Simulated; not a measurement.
# Sensitivity of the G0W0 gap of CO2 (Pa-3)

A base run on CO2 (Pa-3), then changed inputs.

Program: an electronic-structure code. Level of theory: G0W0 on PBE, plane waves, PAW; PAW set soft_1. Results are calculated unless marked as measured.

## (1) Starting point

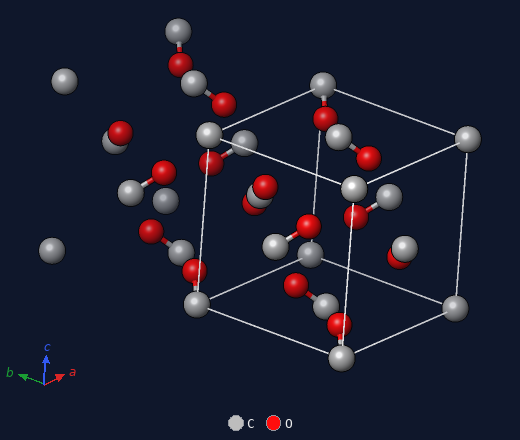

The cell as given, from a free direction (carbon light grey, oxygen red). 1×2×1 cells are drawn. Bonds to atoms that aren't drawn are left out. Some periodic images of atoms are drawn too.

The cell and positions are those that the Materials Project relaxed with its own functionals (PBE, PBE+U or r2SCAN), kept fixed.

## (2) The base run: 2×2×2 mesh, 133 empty bands, screening to 50 eV, PAW set soft_1 files

G0W0 replaces the xc potential by the self-energy, built once from these orbitals. Only a window of levels is corrected, while the sums run over the empty bands that the input names. This step takes PAW set soft_1 files.

The input, input.yaml:

```yaml
crystal:
  lattice:
    - [5.49707328, 0.0, 0.0]
    - [0.0, 5.49707328, 0.0]
    - [0.0, 0.0, 5.49707328]
  atoms:
    - { symbol: C, position: [0.0, 0.0, 0.0] }
    - { symbol: C, position: [0.5, 0.0, 0.5] }
    - { symbol: C, position: [0.5, 0.5, 0.0] }
    - { symbol: C, position: [0.0, 0.5, 0.5] }
    - { symbol: O, position: [0.12253698, 0.12253698, 0.12253698] }
    - { symbol: O, position: [0.37746302, 0.87746302, 0.62253698] }
    - { symbol: O, position: [0.62253698, 0.37746302, 0.87746302] }
    - { symbol: O, position: [0.87746302, 0.62253698, 0.37746302] }
    - { symbol: O, position: [0.87746302, 0.87746302, 0.87746302] }
    - { symbol: O, position: [0.62253698, 0.12253698, 0.37746302] }
    - { symbol: O, position: [0.37746302, 0.62253698, 0.12253698] }
    - { symbol: O, position: [0.12253698, 0.37746302, 0.62253698] }
kpoints:
  mp_grid: { grid: [2, 2, 2] }
hamiltonian:
  xc: pbe
  pseudopotentials: { kind: paw, paw: { folder: soft_1 } }
scf:
  occupations: { method: fixed }
gw:
  n_empty_bands: 133
  ecut_chi: 50
  qp_bands: [v4, c4]
  qp_kpoints: band_edges
  screening: { model: contour_deformation }
```

On the command line:

```sh
> dft run input.yaml --threads 4 --pin off --max-ram 138240MiB --backend cuda --events-out ev --progress --plain --runs-dir out --devices 1 --max-vram 26GiB
```

Numbers of over 12 decimals in the logs are rounded to 6 here.

What it wrote:

```text
GPUs: using 1 of 1 available (devices: 1).
Engine: dft, x86_64-unknown-linux-gnu
Pseudopotentials: kind: paw
Pseudopotential: C, paw, valence charge 4, recommended cutoff 420 eV (normal), soft_1/C.paw
Pseudopotential: O, paw, valence charge 6, recommended cutoff 420 eV (normal), soft_1/O.paw
Functional definition: PBE
  parameter kappa = 0.804
  parameter beta = 0.066725
  exchange = pbe_x(kappa = kappa, mu = beta*pi^2/3)
  correlation = pbe_c(beta = beta)
device memory: the entry about to start is reckoned to put 3.1 GiB on a device that reports 60.3 GiB free (of which the cap on the GPU budget leaves the run 26.0 GiB)
GPU FFT provider: cuFFT
GPU libraries: cuBLAS 13.8.2, cuFFT 12.4.0, cuSOLVER 12.3.4
Crystal: 12 atoms, lattice volume = 166.110 Å³
Basis set: ecut = 420 eV, 3239 PW (Γ)
Bands: 44, of which v1, the nominal top of the filled ones, is band 32 counted from 1 (31 counted from 0)
Symmetry: 24 space group operations
Space group: Pa-3 (ITA 205), of the structure as read, at distance tolerance 5.5e-5 Å
k-points: 4 of 8
Non-local potential: C, projectors of the file, l = 0: 2, l = 1: 2, l = 2: 1
Non-local potential: O, projectors of the file, l = 0: 2, l = 1: 2, l = 2: 1
PAW form: soft (Blöchl's): semilocal exchange-correlation on the pseudo side does not see the compensation charge
PAW one-centre angular grid: C, 110 points (default); XC on 64 Gauss nodes
PAW one-centre angular grid: O, 110 points (default); XC on 64 Gauss nodes
Initial density: superposition of atomic densities (chi_scale 0.1, normalization cell, long waves kept (reshape's long-wave potential 0.02 eV rms))
Initial wavefunctions: pseudopotential atomic-orbital guess
GPU buffer pool allocated for 64000 grid points (all kernels)
GPU transforms: local potential and band sums: pruned to the plane-wave sphere, on 40×40×40
Functional: x = pbe(κ = 0.804, μ = 0.219515), c = pbe(β = 0.066725)
SCF iter   1: F=—  HF=-5543.038948 eV  |F-HF|=—  |Δ(HF+E_count)|=         —  Δρ=1.00e-1  dr2=1.20e1  ethr=3.10e-3  ⟨swp⟩=4.2  Hψ=617  notcnv=0  defer=21
preconditioner: auto → Resta (q_TF=auto, 2.327 Å⁻¹)  ε∞=2.9  [insulator: Δε(μ)=7.892 eV  Ē_g=16.635 eV  n_scr=32 (ndim 8)  ℏωp=23.0 eV  f_vac=0.064  ε∞_Penn≈2.9]
SCF iter   2: F=—  HF=-5539.931956 eV  |F-HF|=—  |Δ(HF+E_count)|=    3.11e0  Δρ=4.22e-2  dr2=1.60e0  ethr=3.10e-3  ⟨swp⟩=3.0  Hψ=378  notcnv=0  defer=27
SCF iter   3: F=—  HF=-5539.569099 eV  |F-HF|=—  |Δ(HF+E_count)|=   3.63e-1  Δρ=1.69e-2  dr2=3.48e-1  ethr=2.50e-3  ⟨swp⟩=2.2  Hψ=273  notcnv=0  defer=26
SCF iter   4: F=—  HF=-5539.514932 eV  |F-HF|=—  |Δ(HF+E_count)|=   5.42e-2  Δρ=4.24e-3  dr2=1.35e-2  ethr=5.43e-4  ⟨swp⟩=2.2  Hψ=302  notcnv=0  defer=34
[...]
NSCF: frozen V_eff on 4 k-points
G₀W₀ screening: q 1/4
[... further progress lines ...]
SCF converged after 8 iterations
Free energy (F): -5539.521743 eV
Harris-Foulkes:  -5539.521743 eV  (|F-HF|=4.72e-9)
Internal energy: -5539.521743 eV  (E = F + TS)
E sigma→0 (E₀):  -5539.521743 eV
Fermi energy:    -1.652434 eV
--- Per-component energies (eV) ---
  E_band       = -568.666331
  E_kinetic    = 1681.072949
  E_local      = -4595.341505  (includes V_loc(G=0)·N_el)
  E_nonlocal   = 519.619979
  E_hartree    = 1573.012233
  E_xc         = -744.552333
  E_vxc        = -939.597522  (∫ρ·V_xc dr)
  E_paw        = -1703.663353  (= ΣΔE_a)
  E_vpaw       = -380.462503  (= ΣTr[D̂ρ^β])
  E_aug_tail   = 0.006180  (compensation charges beyond the density's cutoff)
  E_ewald      = -2269.675893
  E_smearing   = -0.000000  (= −TS)
  E_closure    = -0.000000  (closes the sum)
  Σ components = -5539.521743   (vs F -5539.521743, Δ=0.00e0)
--- Band table (eV) ---
  k-point 0: bands = [... 28 lower, -1.8780, -1.8780, -1.6524, -1.6524, 5.2187, 6.3073, 6.3073, 6.3073, ... 8 higher]
  k-point 1: bands = [... 28 lower, -1.9944, -1.9944, -1.7345, -1.7345, 6.2460, 6.2460, 6.5003, 6.5003, ... 8 higher]
  k-point 2: bands = [... 28 lower, -1.9627, -1.9627, -1.9627, -1.9627, 6.2455, 6.2455, 6.2455, 6.2455, ... 8 higher]
  k-point 3: bands = [... 28 lower, -2.0138, -2.0138, -2.0138, -2.0138, 6.2345, 6.2345, 6.2345, 6.2345, ... 8 higher]
--- G₀W₀: contour deformation, 5 samples at zero and on the imaginary axis and 0 off it, 8 q-points, 133 empty bands' worth ---
  eigenvalues of the whole cell's RPA ε∞ on this k-mesh (on a slab, of 1 + 4πα/V) = 1.9536, 1.9536, 1.9536; static W/v taken at q = 0 is 0.511871
  bands read: the sum over 165 bands ends inside a degenerate multiplet in 4 slots, whose members it reads at an even weight; the widest, k=2: bands 165 to 168 (counted from 1) at 1/4 each
  gw.qp_kpoints: band_edges: 4 of 4 stored k-points solved, in 1 pass; an edge of the gap read off the rows below is read off those points alone
    ik  band        ε_KS         Σx   Σc(E_QP)       V_xc       Z   E_QP_lin       E_QP  E_QP is
     0    29     -1.8780   -25.8760     3.5529   -20.4142  0.8290    -3.8147    -3.7868  root
     0    30     -1.8780   -25.8760     3.5529   -20.4142  0.8290    -3.8147    -3.7868  root
     0    31     -1.6524   -26.2247     3.5400   -20.8407  0.8293    -3.5216    -3.4963  root
     0    32     -1.6524   -26.2247     3.5400   -20.8407  0.8293    -3.5216    -3.4963  root
     0    33      5.2187    -6.4686    -3.1453   -11.2590  0.8835     6.8781     6.8638  root
     0    34      6.3073   -11.0059    -2.8557   -17.3055  0.8531     9.8285     9.7512  root
     0    35      6.3073   -11.0059    -2.8557   -17.3055  0.8531     9.8285     9.7512  root
     0    36      6.3073   -11.0059    -2.8557   -17.3055  0.8531     9.8285     9.7512  root
[...]
3    33      6.2345   -10.8974    -2.8399   -17.1563  0.8537     9.7287     9.6535  root
     3    34      6.2345   -10.8974    -2.8399   -17.1563  0.8537     9.7287     9.6535  root
     3    35      6.2345   -10.8974    -2.8399   -17.1563  0.8537     9.7287     9.6535  root
     3    36      6.2345   -10.8974    -2.8399   -17.1563  0.8537     9.7287     9.6535  root
```

Wall time 6.1 s (1 × NVIDIA H100 80GB HBM3 (shared by 3 runs) with 4 threads of AMD EPYC 7R13 (Zen 3), shared host); peak memory 1 GiB; 6.2 s of CPU time.

Reading the cycles: dr2 is the Hartree energy of the density residual (eV), the measure of convergence; HF is the Harris–Foulkes estimate of the energy, which meets the free energy F at convergence.

This step gave:

| Item | Value |
| --- | --- |
| bands summed | 165 |
| RPA ε∞ on this mesh (eigenvalues) | 1.954, 1.954, 1.954 |
| plane waves in the screening matrix | 147 |
| q-points in the mesh | 8 |
| G0W0 gap on the mesh | 10.36 eV |
| k of the valence top | 0, 0, 0 |
| k of the conduction bottom | 0, 0, 0 |
| starting gap on the mesh | 6.871 eV |
| Z at the valence top | 0.8293 |
| Z at the conduction bottom | 0.8835 |
| least direct G0W0 gap on the computed points | 10.36 eV |

The gap on the mesh goes from 6.87 eV to 10.36 eV, a correction of +3.49 eV. Between the two edge states, bare exchange in place of the xc potential would open the gap by 10.17 eV, and correlation takes back 6.69 eV.

## (3) Variant: no symmetry

Changes to input.yaml since step 2:

```diff
@@ -18,2 +18,3 @@
     - { symbol: O, position: [0.12253698, 0.37746302, 0.62253698] }
+  symmetry: { detect: false }
 kpoints:
@@ -26,4 +27,4 @@
 gw:
-  n_empty_bands: 133
-  ecut_chi: 50
+  n_empty_bands: 175
+  ecut_chi: 60
   qp_bands: [v4, c4]
```

What it wrote:

```text
GPUs: using 1 of 1 available (devices: 1).
[...]
GPU FFT provider: cuFFT
GPU libraries: cuBLAS 13.8.2, cuFFT 12.4.0, cuSOLVER 12.3.4
Crystal: 12 atoms, lattice volume = 166.110 Å³
Basis set: ecut = 420 eV, 3239 PW (Γ)
Bands: 44, of which v1, the nominal top of the filled ones, is band 32 counted from 1 (31 counted from 0)
Symmetry: 1 space group operations
k-points: 8
[...]
GPU buffer pool allocated for 64000 grid points (all kernels)
[...]
SCF iter   1: F=—  HF=-5543.039180 eV  |F-HF|=—  |Δ(HF+E_count)|=         —  Δρ=1.00e-1  dr2=1.20e1  ethr=3.10e-3  ⟨swp⟩=4.2  Hψ=1238  notcnv=0  defer=37
[...]
SCF iter   9: F=-5539.521743 eV  HF=-5539.521743 eV  |F-HF|=2.78e-7  |Δ(HF+E_count)|=   1.05e-7  Δρ=9.08e-6  dr2=9.36e-8  ethr=1.56e-10  ⟨swp⟩=9.4  Hψ=1678  notcnv=0
SCF 1 converged in 9 iterations: F = -5539.521743 eV  dr2 = 9.36e-8
[...]
NSCF: frozen V_eff on 8 k-points
[...]
G₀W₀ screening: q 1/8
[... further progress lines ...]
SCF converged after 9 iterations
Free energy (F): -5539.521743 eV
[...]
Internal energy: -5539.521743 eV  (E = F + TS)
E sigma→0 (E₀):  -5539.521743 eV
Fermi energy:    -1.652528 eV
[...]
--- Band table (eV; the first three rows and the last of 8) ---
  k-point 0: bands = [... 28 lower, -1.8781, -1.8781, -1.6525, -1.6525, 5.2185, 6.3072, 6.3072, 6.3072, ... 8 higher]
  k-point 1: bands = [... 28 lower, -1.9945, -1.9945, -1.7346, -1.7346, 6.2459, 6.2459, 6.5002, 6.5002, ... 8 higher]
  k-point 2: bands = [... 28 lower, -1.9945, -1.9945, -1.7346, -1.7346, 6.2459, 6.2460, 6.5002, 6.5002, ... 8 higher]
  k-point 7: bands = [... 28 lower, -2.0139, -2.0139, -2.0139, -2.0139, 6.2344, 6.2344, 6.2344, 6.2344, ... 8 higher]
[...]
0    29     -1.8781   -25.8760     3.5578   -20.4142  0.8254    -3.8096    -3.7821  root
     0    30     -1.8781   -25.8760     3.5578   -20.4142  0.8254    -3.8096    -3.7821  root
     0    31     -1.6525   -26.2247     3.5444   -20.8408  0.8255    -3.5169    -3.4920  root
     0    32     -1.6525   -26.2247     3.5444   -20.8408  0.8255    -3.5169    -3.4920  root
     0    33      5.2185    -6.4685    -3.1861   -11.2590  0.8827     6.8364     6.8230  root
     0    34      6.3072   -11.0059    -2.9235   -17.3055  0.8499     9.7563     9.6833  root
     0    35      6.3072   -11.0059    -2.9235   -17.3055  0.8499     9.7563     9.6833  root
     0    36      6.3072   -11.0059    -2.9235   -17.3055  0.8499     9.7563     9.6833  root
[...]
7    33      6.2344   -10.8974    -2.9083   -17.1563  0.8505     9.6559     9.5850  root
     7    34      6.2344   -10.8974    -2.9083   -17.1563  0.8505     9.6559     9.5850  root
     7    35      6.2344   -10.8974    -2.9083   -17.1563  0.8505     9.6559     9.5850  root
     7    36      6.2344   -10.8974    -2.9083   -17.1563  0.8505     9.6559     9.5850  root
```

The job ended after 10 s (1 × NVIDIA H100 80GB HBM3 (shared by 3 runs) with 4 threads; peak memory 1.1 GiB).

The G0W0 gap on the mesh is 10.315 eV.

Against the base:

```csv
setting,base,variant
empty bands,133,175
screening cutoff (eV),50,60
symmetry detection,-,false
```

```csv
quantity,variant,base
starting gap on the mesh,6.871,6.871
G0W0 gap on the mesh,10.315,10.360
least direct G0W0 gap on the computed points,10.315,10.360
Z at the valence top,0.826,0.829
Z at the conduction bottom,0.883,0.884
```

## (4) Summary of results

```json
{
 "base": "10.36 eV, 6.1 s",
 "no symmetry": "10.31 eV, 10 s"
}
```

**Reading.** No symmetry: the gap moves by −0.05 eV. The variant differs from the base in empty bands, screening cutoff and symmetry detection together, so the change can't be laid to one of them. Symmetry itself changes the cost, not the physics. All runs here use a coarse mesh and modest cutoffs; they test settings and are not final values. The 2×2×2 mesh is coarse for this cell (its supercell is 11 Å along the shortest edge). The RPA ε∞ on it, from the PBE start, is 1.95; such meshes misread the long-range screening, most where the gap is narrow.

[Paths, hosts, dates, memory and timing lines, banners, echoed tables and standing remarks are left out of the program output.]

[Logs are printed without paths, hosts, clocks, repeated set-up lines and the standing remarks that a program may print on its own settings, such as how far it seeks lower states.]

[Runs of the session that timed out or met a known fault of the program may be left out.]

[Cells called generated may have been cut or substituted from an entry of the Crystallography Open Database or the Materials Project.]

[Hosts, paths, dates, database ids (printed as entryN), source tags and the programs' standing remarks are cut or masked in the printed files.]
